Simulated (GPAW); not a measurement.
# BN with and without local fields

Qingsongite (BN), space group F4̄3m (No. 216), with a = 3.615 Å. The run used LDA in GPAW, in the random-phase approximation with local fields, on a mesh of 24 × 24 × 24 k-points, with Lorentzian lines of 0.20 eV full width, widened afterwards by a Gaussian of 0.30 eV to dampen the ripples of the k-mesh.

The dashed curve comes from the same bands and matrix elements, but takes the inner field as uniform.

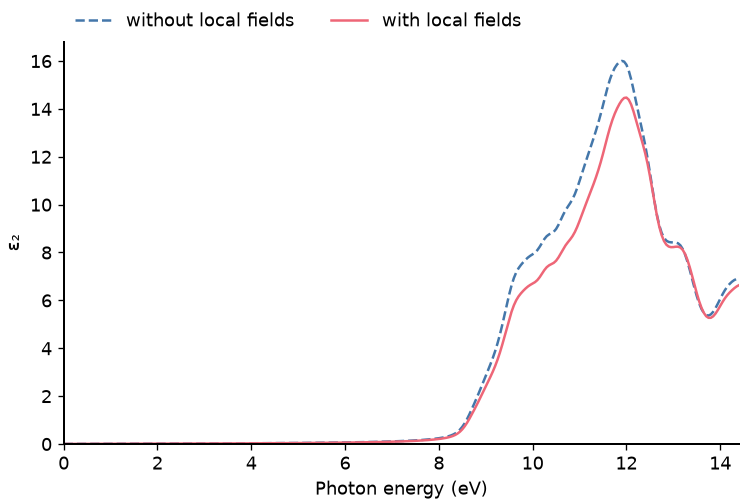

Local fields take the electrons' dielectric constant ε∞ from 4.80 to 4.56, a change of −5.0 %. Over the range shown they shrink the area under ε₂ by 10 %. The tallest peak of ε₂ stays near 12.0 eV while its height goes from 16.0 to 14.5.

Weak waves in the curves can still stem from the k-mesh. Excitons are missing, so measured absorption is stronger near its onset. The smallest gap of all, 4.21 eV on the mesh, is indirect; the weak absorption that sets in there needs phonons and is missing here. LDA as a rule gives too small gaps, so direct absorption probably starts at a higher energy in the real crystal.

Values given without a source come from calculations.

Wall times in the study that this comes from, which may hold more runs than are used here (GPAW, LDA, BN, 2 atoms, cutoff 450 eV), all on 1 thread of AMD EPYC 7R43 (Zen 3), shared host:

| run | k-mesh | local-field cutoff | wall time |
| --- | --- | --- | --- |
| SCF | 11×11×11 | – | 4 s |
| states at fixed density | 24×24×24 | – | 29 s |
| dielectric function | 24×24×24 | 120 eV | 7.1 s |

Each time is that of one step. Some steps read the files of earlier runs, which need not all be listed here.
